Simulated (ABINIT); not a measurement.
# Single-point calculation of MoS2

The run: single-point calculation of MoS2 (P-3m1, 6 atoms in the cell). Method and program: Kohn-Sham DFT of a periodic cell, PBEsol, PseudoDojo NC SR PBEsol v0.4.1 standard, no spin polarisation (ABINIT 10.8.3).

The structure derives from a Materials Project entry.

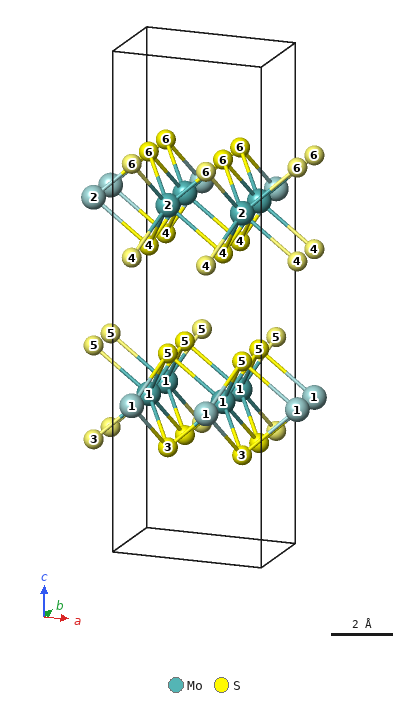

The input geometry (ball-and-stick view of the 2 × 2 repeat of the cell, with the vacuum cut short, seen slightly off an axis; neighbours outside the cell are drawn fainter; atoms are numbered from 1 in the order of the input). An atom can appear more than once, as a periodic image.

## Input
```
# Pseudopotentials
pp_dirpath "./"
pseudos "Mo.upf, S.upf"

# Structure
acell 3*1.0 Angstrom
rprim
     3.1845414560     0.0000000000     0.0000000000
    -1.5922707280     2.7578938003     0.0000000000
     0.0000000000     0.0000000000    21.6705347200
ntypat 2
znucl 42 16
natom 6
typat 1 1 2 2 2 2
xred
     0.3333333333     0.6666666667     0.8511602300
     0.6666666667     0.3333333333     0.1488397700
     0.6666666667     0.3333333333     0.7796253900
     0.3333333333     0.6666666667     0.0772510000
     0.6666666667     0.3333333333     0.9227490000
     0.3333333333     0.6666666667     0.2203746100

# Plane-wave basis
ecut 979.609905 eV

# k points
kptopt 1
ngkpt 8 8 2
nshiftk 1
shiftk 0.0 0.0 0.0

# Exchange and correlation
ixc -116133

# Bands and occupations
nband 32
occopt 3
tsmear 0.00183747

# SCF cycle
nstep 100
tolvrs 1.0e-10

# Output
iomode 3
prtwf 0
prteig 0
prtebands 0
enunit 1
prtden 1
prtvha 1
prtvclmb 1
prtpot 1
prtelf 1
```

Launched with:
```bash
mpirun --bind-to none -np 4 abinit run.abi > log 2>&1
```

## Log
```
.Version 10.8.3 of ABINIT
 Symmetries : space group P-3 m 1 (#164); Bravais hP (primitive hexag.)
================================================================================
 Values of the parameters that define the memory need of the present run
     intxc =       0    ionmov =       0      iscf =       7    lmnmax =       6
     lnmax =       6     mgfft =     225  mpssoang =       3    mqgrid =   11061
     natom =       6  nloc_mem =       1    nspden =       1   nspinor =       1
    nsppol =       1      nsym =      12    n1xccc =    2501    ntypat =       2
    occopt =       3   xclevel =       2
       mpw =       13308          nfft =      291600          nkpt =          20
================================================================================
================================================================================

--------------------------------------------------------------------------------
------------- Echo of variables that govern the present computation ------------
--------------------------------------------------------------------------------
 -outvars: echo values of preprocessed input variables --------
            acell      1.8897261259E+00  1.8897261259E+00  1.8897261259E+00 Bohr
              amu      9.59400000E+01  3.20660000E+01
             ecut      3.60000000E+01 Hartree
           enunit           1
              ixc     -116133
         kptrlatt        8    0    0      0    8    0      0    0    2
          kptrlen      4.81432895E+01
            natom           6
            nband          32
            ngfft          36      36     225
             nkpt          20
            nstep         100
             nsym          12
           ntypat           2
           occopt           3
        prtebands           0
           prteig           0
           prtelf           1
           prtpot           1
         prtvclmb           1
           prtvha           1
            prtwf           0
            rprim      3.1845414560E+00  0.0000000000E+00  0.0000000000E+00
                      -1.5922707280E+00  2.7578938003E+00  0.0000000000E+00
                       0.0000000000E+00  0.0000000000E+00  2.1670534720E+01
          spgroup         164
           tolvrs      1.00000000E-10
           tsmear      1.83747000E-03 Hartree
            typat      1  1  2  2  2  2
           xangst     -3.7226170652E-16  1.8385958669E+00  1.8445097316E+01
                       1.5922707280E+00  9.1929793343E-01  3.2254374035E+00
                       1.5922707280E+00  9.1929793343E-01  1.6894899083E+01
                      -3.7226170652E-16  1.8385958669E+00  1.6740704777E+00
                       1.5922707280E+00  9.1929793343E-01  1.9996464242E+01
                      -3.7226170652E-16  1.8385958669E+00  4.7756356374E+00
            xcart     -7.0347267249E-16  3.4744426446E+00  3.4856182294E+01
                       3.0089555942E+00  1.7372213223E+00  6.0951933289E+00
                       3.0089555942E+00  1.7372213223E+00  3.1926732191E+01
                      -7.0347267249E-16  3.4744426446E+00  3.1635347182E+00
                       3.0089555942E+00  1.7372213223E+00  3.7787840905E+01
                      -7.0347267249E-16  3.4744426446E+00  9.0246434318E+00
             xred      3.3333333333E-01  6.6666666667E-01  8.5116023000E-01
                       6.6666666667E-01  3.3333333333E-01  1.4883977000E-01
                       6.6666666667E-01  3.3333333333E-01  7.7962539000E-01
                       3.3333333333E-01  6.6666666667E-01  7.7251000000E-02
                       6.6666666667E-01  3.3333333333E-01  9.2274900000E-01
                       3.3333333333E-01  6.6666666667E-01  2.2037461000E-01
            znucl       42.00000   16.00000

================================================================================

 chkinp: Checking input parameters for consistency.

================================================================================
== DATASET  1 ==================================================================

--- !DatasetInfo
iteration_state: {dtset: 1, }
dimensions: {natom: 6, nkpt: 20, mband: 32, nsppol: 1, nspinor: 1, nspden: 1, mpw: 13308, }
cutoff_energies: {ecut:  36.0, pawecutdg:  -1.0, }
electrons: {nelect:   5.20000000E+01, charge:   0.00000000E+00, occopt:   3.00000000E+00, tsmear:   1.83747000E-03, }
meta: {optdriver: 0, ionmov: 0, optcell: 0, iscf: 7, paral_kgb: 0, }
...

 Real(R)+Recip(G) space primitive vectors, cartesian coordinates (Bohr,Bohr^-1):
 R(1)=  6.0179112  0.0000000  0.0000000  G(1)=  0.1661706  0.0959386  0.0000000
 R(2)= -3.0089556  5.2116640  0.0000000  G(2)=  0.0000000  0.1918773  0.0000000
 R(3)=  0.0000000  0.0000000 40.9513756  G(3)=  0.0000000  0.0000000  0.0244192
 Unit cell volume ucvol=  1.2843715E+03 bohr^3
 Angles (23,13,12)=  9.00000000E+01  9.00000000E+01  1.20000000E+02 degrees

 getcut: wavevector=  0.0000  0.0000  0.0000  ngfft=  36  36 225
         ecut(hartree)=     36.000   => boxcut(ratio)=   2.02518

--- Pseudopotential description ------------------------------------------------
- pspini: atom type   1  psp file is ./Mo.upf
12 -116133 2 -1 1640                          pspcod,pspxc,lmax,lloc,mmax
     nproj     2     2     2

- pspini: atom type   2  psp file is ./S.upf
12 -116133 2 -1 1146                          pspcod,pspxc,lmax,lloc,mmax
     nproj     2     2     2

   3.47221697E+03                                ecore*ucvol(ha*bohr**3)
--------------------------------------------------------------------------------

================================================================================

--- !BeginCycle
iteration_state: {dtset: 1, }
solver: {iscf: 7, nstep: 100, nline: 4, wfoptalg: 0, }
tolerances: {tolvrs: 1.00E-10, }
...

     iter   Etot(hartree)      deltaE(h)  residm     vres2
 ETOT  1  -184.12151238153    -1.841E+02 1.187E-01 5.242E+03
 ETOT  2  -181.29168082149     2.830E+00 4.893E-02 5.401E+04
 ETOT  3  -184.82385039225    -3.532E+00 1.306E-02 4.242E+02
 ETOT  4  -184.82971312091    -5.863E-03 9.238E-03 2.997E+02
 ETOT  5  -184.83040215883    -6.890E-04 1.336E-03 2.240E+02
 ETOT  6  -184.83056016213    -1.580E-04 1.240E-03 1.989E+02
 ETOT  7  -184.83070601131    -1.458E-04 7.772E-04 1.696E+02
 ETOT  8  -184.83085878765    -1.528E-04 1.172E-03 1.323E+02
 ETOT  9  -184.83095205191    -9.326E-05 3.657E-04 1.042E+02
 ETOT 10  -184.83108064379    -1.286E-04 9.303E-04 5.939E+01
[... 68 further cycles ...]
 ETOT 79  -184.83119021642     4.454E-11 5.049E-06 1.168E-10
 ETOT 80  -184.83119021649    -7.199E-11 2.684E-06 1.104E-10
 ETOT 81  -184.83119021639     9.828E-11 5.388E-06 1.053E-10
 ETOT 82  -184.83119021644    -4.428E-11 2.864E-06 1.038E-10
 ETOT 83  -184.83119021645    -9.976E-12 5.739E-06 1.019E-10
 ETOT 84  -184.83119021637     8.072E-11 3.051E-06 1.031E-10
 ETOT 85  -184.83119021646    -9.652E-11 6.101E-06 1.046E-10
 ETOT 86  -184.83119021645     1.450E-11 3.243E-06 1.051E-10
 ETOT 87  -184.83119021644     5.372E-12 6.473E-06 1.014E-10
 ETOT 88  -184.83119021645    -2.132E-12 3.440E-06 9.498E-11

 At SCF step   88       vres2   =  9.50E-11 < tolvrs=  1.00E-10 =>converged.

 Compute ELF
--------------------------------------------------------------------------------

 Compute kinetic energy density

 Compute gradient of the electron density
 Electron Localization Function (ELF) [min:0;max:1]
)     Maximum=    9.5076E-01  at reduced coord.    0.6667    0.3333    0.7422
)     Minimum=    0.0000E+00  at reduced coord.    0.0000    0.0000    0.4578
   Integrated=    3.1155E+02

--------------------------------------------------------------------------------
 End of ELF section

 Cartesian components of stress tensor (hartree/bohr^3)
  sigma(1 1)=  8.20043496E-05  sigma(3 2)=  0.00000000E+00
  sigma(2 2)=  8.20043496E-05  sigma(3 1)=  0.00000000E+00
  sigma(3 3)=  2.81210040E-05  sigma(2 1)=  0.00000000E+00

--- !ResultsGS
iteration_state: {dtset: 1, }
comment   : Summary of ground state results
lattice_vectors:
- [  6.0179112,   0.0000000,   0.0000000, ]
- [ -3.0089556,   5.2116640,   0.0000000, ]
- [  0.0000000,   0.0000000,  40.9513756, ]
lattice_lengths: [   6.01791,    6.01791,   40.95138, ]
lattice_angles: [ 90.000,  90.000, 120.000, ] # degrees, (23, 13, 12)
lattice_volume:   1.2843715E+03
convergence: {deltae: -2.132E-12, res2:  9.498E-11, residm:  3.440E-06, diffor: null, }
etotal    :  -1.84831190E+02
entropy   :   0.00000000E+00
fermie    :   1.01658529E-01
cartesian_stress_tensor: # hartree/bohr^3
- [  8.20043496E-05,   0.00000000E+00,   0.00000000E+00, ]
- [  0.00000000E+00,   8.20043496E-05,   0.00000000E+00, ]
- [  0.00000000E+00,   0.00000000E+00,   2.81210040E-05, ]
pressure_GPa:  -1.8842E+00
xred      :
- [  3.3333E-01,   6.6667E-01,   8.5116E-01, Mo]
- [  6.6667E-01,   3.3333E-01,   1.4884E-01, Mo]
- [  6.6667E-01,   3.3333E-01,   7.7963E-01,  S]
- [  3.3333E-01,   6.6667E-01,   7.7251E-02,  S]
- [  6.6667E-01,   3.3333E-01,   9.2275E-01,  S]
- [  3.3333E-01,   6.6667E-01,   2.2037E-01,  S]
cartesian_forces: # hartree/bohr
- [  9.32163565E-31,  -5.92003374E-30,   1.18646216E-04, ]
- [  9.32163565E-31,   6.99640351E-30,  -1.18646216E-04, ]
- [  9.32163565E-31,   5.38184885E-31,   2.42385745E-03, ]
- [ -1.86432713E-30,   5.38184885E-30,   2.10311509E-03, ]
- [  9.32163565E-31,  -5.92003374E-30,  -2.10311509E-03, ]
- [ -1.86432713E-30,  -1.07636977E-30,  -2.42385745E-03, ]
force_length_stats: {min:   1.18646216E-04, max:   2.42385745E-03, mean:   1.54853959E-03, }
...

 Integrated electronic density in atomic spheres:
 ------------------------------------------------
 Atom  Sphere_radius  Integrated_density
    1        2.00000         10.49812681
    2        2.00000         10.49812681
    3        2.00000          3.91650372
    4        2.00000          3.91613075
    5        2.00000          3.91613075
    6        2.00000          3.91650372
================================================================================

 ----iterations are completed or convergence reached----

 Mean square residual over all n,k,spin=   57.354E-10; max=  34.401E-07
 reduced coordinates (array xred) for    6 atoms
       0.333333333333      0.666666666667      0.851160230000
       0.666666666667      0.333333333333      0.148839770000
       0.666666666667      0.333333333333      0.779625390000
       0.333333333333      0.666666666667      0.077251000000
       0.666666666667      0.333333333333      0.922749000000
       0.333333333333      0.666666666667      0.220374610000
 rms dE/dt=  4.3835E-02; max dE/dt=  9.9260E-02; dE/dt below (all hartree)
    1       0.000000000000      0.000000000000     -0.004858725767
    2       0.000000000000     -0.000000000000      0.004858725767
    3       0.000000000000      0.000000000000     -0.099260297032
    4       0.000000000000     -0.000000000000     -0.086125456193
    5       0.000000000000      0.000000000000      0.086125456193
    6       0.000000000000      0.000000000000      0.099260297032

 cartesian coordinates (angstrom) at end:
    1     -0.00000000000000     1.83859586686667    18.44509731649818
    2      1.59227072800000     0.91929793343333     3.22543740350181
    3      1.59227072800000     0.91929793343333    16.89489908258854
    4     -0.00000000000000     1.83859586686667     1.67407047765472
    5      1.59227072800000     0.91929793343333    19.99646424234528
    6     -0.00000000000000     1.83859586686667     4.77563563741146

 cartesian forces (hartree/bohr) at end:
    1      0.00000000000000    -0.00000000000000     0.00011864621623
    2      0.00000000000000     0.00000000000000    -0.00011864621623
    3      0.00000000000000     0.00000000000000     0.00242385745345
    4     -0.00000000000000     0.00000000000000     0.00210311509402
    5      0.00000000000000    -0.00000000000000    -0.00210311509402
    6     -0.00000000000000    -0.00000000000000    -0.00242385745345
 frms,max,avg= 1.0704233E-03 2.4238575E-03   0.000E+00  0.000E+00  0.000E+00 h/b

 cartesian forces (eV/Angstrom) at end:
    1      0.00000000000000    -0.00000000000000     0.00610103374096
    2      0.00000000000000     0.00000000000000    -0.00610103374096
    3      0.00000000000000     0.00000000000000     0.12463976160890
    4     -0.00000000000000     0.00000000000000     0.10814652634865
    5      0.00000000000000    -0.00000000000000    -0.10814652634865
    6     -0.00000000000000    -0.00000000000000    -0.12463976160890
 frms,max,avg= 5.5043381E-02 1.2463976E-01   0.000E+00  0.000E+00  0.000E+00 e/A
 length scales=  1.889726125908  1.889726125908  1.889726125908 bohr
              =  1.000000000000  1.000000000000  1.000000000000 angstroms
 Fermi (or HOMO) energy (eV) =   2.76627   Average Vxc (eV)=  -6.75915
 Eigenvalues (   eV  ) for nkpt=  20  k points:
 kpt#   1, nband= 32, wtk=  0.00781, kpt=  0.0000  0.0000  0.0000 (reduced coord)
 -59.04060  -59.04060  -33.21507  -33.21506  -33.00113  -33.00113  -33.00113  -33.00113
 -12.40857  -12.33717  -11.07305  -10.95119   -4.11117   -3.76685   -0.94482   -0.94482
  -0.94183   -0.94183   -0.40994    0.18106    0.18106    0.19195    0.19195    0.40939
   1.61833    2.11803    4.49738    4.49738    4.50478    4.50478    4.77262    4.80846
 prteigrs : prtvol=0 or 1, do not print more k-points.

--- !EnergyTerms
iteration_state     : {dtset: 1, }
comment             : Components of total free energy in Hartree
kinetic             :  5.98474367774384E+01
hartree             :  4.27966739819421E+02
xc                  : -3.31124036798229E+01
Ewald energy        :  2.67724934794936E+02
psp_core            :  2.70343654592514E+00
local_psp           : -9.33220699373645E+02
non_local_psp       :  2.32593649035779E+01
internal            : -1.84831190212170E+02
'-kT*entropy'       : -4.27666795135885E-09
total_energy        : -1.84831190216447E+02
total_energy_eV     : -5.02951290728411E+03
band_energy         : -2.76632763661196E+01
...

 Cartesian components of stress tensor (hartree/bohr^3)
  sigma(1 1)=  8.20043496E-05  sigma(3 2)=  0.00000000E+00
  sigma(2 2)=  8.20043496E-05  sigma(3 1)=  0.00000000E+00
  sigma(3 3)=  2.81210040E-05  sigma(2 1)=  0.00000000E+00

-Cartesian components of stress tensor (GPa)         [Pressure= -1.8842E+00 GPa]
- sigma(1 1)=  2.41265126E+00  sigma(3 2)=  0.00000000E+00
- sigma(2 2)=  2.41265126E+00  sigma(3 1)=  0.00000000E+00
- sigma(3 3)=  8.27348501E-01  sigma(2 1)=  0.00000000E+00

== END DATASET(S) ==============================================================
================================================================================

 -outvars: echo values of variables after computation  --------
            acell      1.8897261259E+00  1.8897261259E+00  1.8897261259E+00 Bohr
           etotal     -1.8483119022E+02
            fcart      9.3216356516E-31 -5.9200337380E-30  1.1864621623E-04
                       9.3216356516E-31  6.9964035086E-30 -1.1864621623E-04
                       9.3216356516E-31  5.3818488527E-31  2.4238574535E-03
                      -1.8643271303E-30  5.3818488527E-30  2.1031150940E-03
                       9.3216356516E-31 -5.9200337380E-30 -2.1031150940E-03
                      -1.8643271303E-30 -1.0763697705E-30 -2.4238574535E-03
            rprim      3.1845414560E+00  0.0000000000E+00  0.0000000000E+00
                      -1.5922707280E+00  2.7578938003E+00  0.0000000000E+00
                       0.0000000000E+00  0.0000000000E+00  2.1670534720E+01
           strten      8.2004349590E-05  8.2004349591E-05  2.8121003976E-05
                       0.0000000000E+00  0.0000000000E+00  0.0000000000E+00
           xangst     -3.7226170652E-16  1.8385958669E+00  1.8445097316E+01
                       1.5922707280E+00  9.1929793343E-01  3.2254374035E+00
                       1.5922707280E+00  9.1929793343E-01  1.6894899083E+01
                      -3.7226170652E-16  1.8385958669E+00  1.6740704777E+00
                       1.5922707280E+00  9.1929793343E-01  1.9996464242E+01
                      -3.7226170652E-16  1.8385958669E+00  4.7756356374E+00
             xred      3.3333333333E-01  6.6666666667E-01  8.5116023000E-01
                       6.6666666667E-01  3.3333333333E-01  1.4883977000E-01
                       6.6666666667E-01  3.3333333333E-01  7.7962539000E-01
                       3.3333333333E-01  6.6666666667E-01  7.7251000000E-02
                       6.6666666667E-01  3.3333333333E-01  9.2274900000E-01
                       3.3333333333E-01  6.6666666667E-01  2.2037461000E-01
 Calculation completed.
```

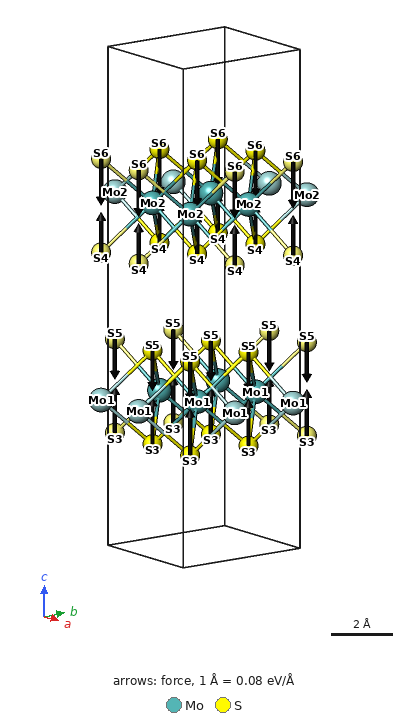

Forces on the atoms as black arrows (ball-and-stick view of the 2 × 2 repeat of the cell, with the vacuum cut short, seen slightly off an axis; neighbours outside the cell are drawn fainter; atoms are numbered from 1 in the order of the input); the smallest are left out. The largest act on S3, S6 (0.12 eV/Å); S4, S5 (0.11 eV/Å). The geometry is not a stationary point of this energy.

## Key numbers

```json
{"quantity": "outcome", "value": "converged"}
{"quantity": "space group (tolerance 0.01 Å)", "value": "P-3m1 (164)"}
{"quantity": "electrons treated", "value": "52"}
{"quantity": "free energy", "value": "−5029.5129 eV"}
{"quantity": "Fermi energy", "value": "2.766 eV"}
{"quantity": "gap on the k-point mesh", "value": "1.43 eV"}
{"quantity": "pressure", "value": "−1.88 GPa"}
{"quantity": "largest force (length of the vector)", "value": "0.125 eV/Å"}
{"quantity": "hardware", "value": "4 threads of Arm Neoverse V2, 112 GiB of memory available, shared host"}
{"quantity": "wall time", "value": "10 min (CPU time 41 min)"}
{"quantity": "peak memory", "value": "0.72 GiB"}
```
